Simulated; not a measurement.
# LiAgC: a trial structure relaxed, part 2 of 2

Aim: relax a trial structure of LiAgC and see where it ends.

DFT PBE, scalar-relativistic, plane waves, PAW. Earlier steps stand in the parts before.

## Step 4: Second relaxation, mesh chosen anew

input.yaml

```yaml
crystal:
  lattice:
    - [4.0374138019, 3.1e-09, 0.0]
    - [-2.0187069037, 3.4965029165, 0.0]
    - [0.0, 0.0, 2.6029694579]
  atoms:
    - { symbol: Li, position: [0.6666666667, 0.3333333333, 0.5] }
    - { symbol: Ag, position: [0.3333333333, 0.6666666667, 0.5] }
    - { symbol: C, position: [0.0, 0.0, 0.0] }
basis:
  ecutwfc: 420
kpoints:
  mp_grid: { grid: [12, 12, 18] }
hamiltonian:
  xc: pbe
scf:
  occupations: { method: gaussian, width: 0.1 }
output:
  forces: true
  stress: true
  eigenvalues: true
  write_density: true
  write_potential: true
  elf: true
  volumetric_format: npy
relax:
  adjacent_minimum: "off"
  f_tol: 0.01
  max_steps: 80
  cell: { stress_tol: 0.05 }
```

Command:

```bash
$ dft run input.yaml --threads 1 --pin off --max-ram 2560MiB --backend cpu --events-out ev --progress --plain --runs-dir out
```

The log of the run (excerpt; [...] marks lines left out):

```text
Warning: RAYON_NUM_THREADS=1 ignored (pool sized by the plan → 1); use --threads N
[...]
Pseudopotentials: kind: paw
Pseudopotential: Li, paw, valence charge 3, recommended cutoff 420 eV (normal), Li.paw
Pseudopotential: Ag, paw, valence charge 19, recommended cutoff 420 eV (normal), Ag.paw
Pseudopotential: C, paw, valence charge 4, recommended cutoff 420 eV (normal), C.paw
Functional definition: PBE
[...]
Crystal: 3 atoms, lattice volume = 36.746 Å³
Basis set: ecut = 420 eV, 705 PW (Γ), exchange–correlation on 54×54×36 points (8 copies of the dense FFT grid, shifted against one another)
Bands: 17, of which v1, the nominal top of the filled ones, is band 13 counted from 1 (12 counted from 0)
Symmetry: 12 space group operations
Space group: P-6m2 (ITA 187), of the structure as read, at distance tolerance 3.3e-5 Å
k-points: 190 of 2592 (time reversal used)
[...]
       -0.000000       0.000000      -0.014523
  P = ⅓ Tr σ = -0.0223 GPa (-0.223 kbar)
--- Band table (eV; the first three rows and the last of 190) ---
  k-point 0: bands = ["-81.3981", "-44.8951", "-44.8951", "-44.7429", "-35.3867", "-0.4021", "4.5984", "5.1577", "5.1577", "7.2001", "7.2001", "10.7036", "10.7036", "11.2289", "13.8529", "15.5443", "15.5443"]
[...]
--- Relaxed structure (3 steps of the walk, 3 accepted, 1 SCFs on fresh bases) ---
  F+E_penalty+E_count = -8042.00724818 eV   max|allowed force component| = 3.176e-16 eV/Å   (the final SCF, on the basis selected at the relaxed cell)
  cell:  # Å, volume = 36.7263 Å³
    - [4.017720428018084, 3.1224085571068986e-9, 2.5641389859524738e-28]
    - [-2.008860216713127, 3.4794479544061443, 2.8573538505414213e-19]
    - [-7.036892697146244e-34, 2.1271553266350605e-19, 2.6271618411050603]
  atoms:
    - { symbol: Li, position: [0.6666666666666666, 0.3333333333333333, 0.5] }
    - { symbol: Ag, position: [0.33333333333333326, 0.6666666666666665, 0.5] }
    - { symbol: C, position: [-8.184161148700098e-35, 4.299425322588085e-34, 2.754061987044945e-34] }
```

It took 54 s on 1 thread of Arm Neoverse V1, shared host; peak memory 0.38 GiB.

The steps of the relaxation:

| step | E - E(step 1) (eV/cell) | largest force component (eV/Å) | pressure (GPa) | volume (Å³) |
| --- | --- | --- | --- | --- |
| 1 | 0.0000 | 0.0000 | 0.12 | 36.75 |
| 2 | -0.0027 | 0.0000 | -0.35 | 36.87 |
| 3 | -0.0030 | 0.0000 | -0.02 | 36.73 |
| 4 | -0.0030 | 0.0000 | -0.02 | 36.73 |

Step 1 is the start. Step 4 repeats the geometry before it on a plane-wave basis chosen anew for that cell, so its energy need not be comparable with the rows above.

|  | before | after | change |
| --- | --- | --- | --- |
| a (Å) | 4.037 | 4.018 | -0.5 % |
| b (Å) | 4.037 | 4.018 | -0.5 % |
| c (Å) | 2.603 | 2.627 | +0.9 % |
| volume (Å³/atom) | 12.25 | 12.24 | -0.1 % |
| shortest distance (Å) | 2.331 | 2.320 | -0.5 % |
| space group (0.01 Å) | P-6m2 | P-6m2 | same |

The run keeps the 12 symmetry operations of the start, so it could not have lowered the symmetry.

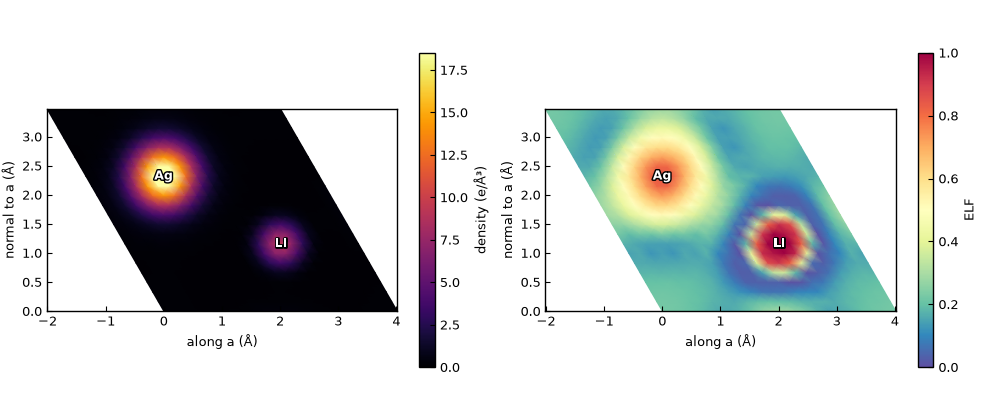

Density (left) and ELF (right) in a lattice plane of the grid's cell (edges 4.02 and 4.02 Å, at 0.500 of the third edge), which holds Li and Ag. Only atoms in the plane are labelled; the density scale stops at 18.52 e/Å³. Both are smooth fields of the valence electrons: close to the nuclei they are not physical.

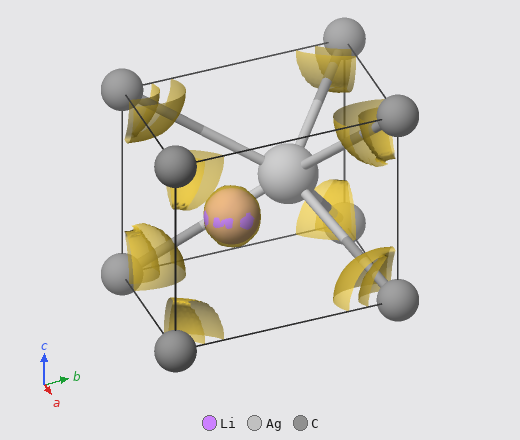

Surface of ELF = 0.78, drawn in one cell.

The highest ELF values outside the cores: 0.84 in the shell around C, 0.7 Å from C.

## Step 5: Changing settings: xc_grid 4, dispersion d3bj

input.yaml

```yaml
crystal:
  lattice:
    - [4.017720428, 3.1e-09, 0.0]
    - [-2.0088602167, 3.4794479544, 0.0]
    - [0.0, 0.0, 2.6271618411]
  atoms:
    - { symbol: Li, position: [0.6666666667, 0.3333333333, 0.5] }
    - { symbol: Ag, position: [0.3333333333, 0.6666666667, 0.5] }
    - { symbol: C, position: [0.0, 0.0, 0.0] }
basis:
  ecutwfc: 420
  xc_grid: 4
kpoints:
  mp_grid: { grid: [12, 12, 18] }
hamiltonian:
  xc: pbe
  dispersion: d3bj
scf:
  occupations: { method: gaussian, width: 0.1 }
output:
  forces: true
  eigenvalues: true
  stress: true
```

Command:

```bash
$ dft run input.yaml --threads 1 --pin off --max-ram 2560MiB --backend cpu --events-out ev --progress --plain --runs-dir out
```

The log of the run (excerpt; [...] marks lines left out):

```text
Warning: RAYON_NUM_THREADS=1 ignored (pool sized by the plan → 1); use --threads N
[...]
[... 5 set-up lines as earlier in the session ...]
[...]
Crystal: 3 atoms, lattice volume = 36.726 Å³
Basis set: ecut = 420 eV, 705 PW (Γ), exchange–correlation on 108×108×72 points (64 copies of the dense FFT grid, shifted against one another)
Bands: 17, of which v1, the nominal top of the filled ones, is band 13 counted from 1 (12 counted from 0)
[... 2 set-up lines as earlier in the session ...]
k-points: 190 of 2592 (time reversal used)
[...]
SCF iter   1: F=—  HF=-8042.983844 eV  |F-HF|=—  |Δ(HF+E_count)|=         —  Δρ=5.77e-3  dr2=7.23e-3  ethr=1.77e-3  ⟨swp⟩=4.0  Hψ=13246  notcnv=0
[...]
WARN: dispersion: an atom stands within reach of a switch of its C6 between two reference coordination numbers of its element: through that C6 alone, e_disp changes by 0.025 eV or more while the distances to its neighbours run over a stretch of 0.05 Å that contains this geometry (sites [...]
SCF converged after 6 iterations
Free energy (F): -8042.983241 eV
[...]
E sigma→0 (E₀):  -8042.980397 eV
Entropy (-TS):   -0.005689 eV (-1.896 meV/atom)
Fermi energy:    10.648556 eV
[...]
--- Forces (eV/Å), atoms counted from 1 ---
  atom   1  Li     0.00000000    -0.00000000    -0.00000000
  atom   2  Ag    -0.00000000     0.00000000     0.00000000
  atom   3  C      0.00000000    -0.00000000    -0.00000000
[...]
--- Stress (GPa, compression-positive) ---
       -4.385901       0.000000       0.000000
        0.000000      -4.385901       0.000000
        0.000000       0.000000      -4.269294
  P = ⅓ Tr σ = -4.3470 GPa (-43.470 kbar)
--- Band table (eV; the first three rows and the last of 190) ---
  k-point 0: bands = ["-81.3981", "-44.8951", "-44.8951", "-44.7429", "-35.3868", "-0.4021", "4.5984", "5.1577", "5.1577", "7.2001", "7.2001", "10.7036", "10.7036", "11.2289", "13.8530", "15.5442", "15.5442"]
[...]
```

It took 9.6 s on 1 thread of Arm Neoverse V1, shared host; peak memory 0.39 GiB.

```
    run     ending                                     energy change  pressure (GPa)  gap (eV)  force (eV/Å)  cycles   time
 step 4  converged                                                 0             0.0      0.00          0.00       -   54 s
variant  converged  -325.3 meV/atom (offset of the dispersion model)            -4.3      0.00          0.00       6  9.6 s
```

Changing the numerical grids and dispersion term moves the energy by -325.3 meV/atom, and the pressure goes from 0.0 to -4.3 GPa.

## Step 6: Summary of results

This closing draws on all 2 parts. Changes of volume or cell count from the first structure of part 1.

| quantity | value |
| --- | --- |
| symmetry at the end (tolerance 0.05 Å) | space group P-6m2 (No. 187) |
| conventional cell | a = 4.018 Å, b = 4.018 Å, c = 2.627 Å, α = 90.00°, β = 90.00°, γ = 120.00° |
| volume | 12.24 Å³/atom |
| energy over the elements | +1.39 eV/atom |
| gap on the mesh | none (metal) |

What this shows: The space group P-6m2 (No. 187) is kept, and the volume per atom shrinks by 28.7 % from the first guess. With a positive formation energy it can't be a ground state. No finished test with a distortion of lower symmetry is shown, so the end may be a saddle point.
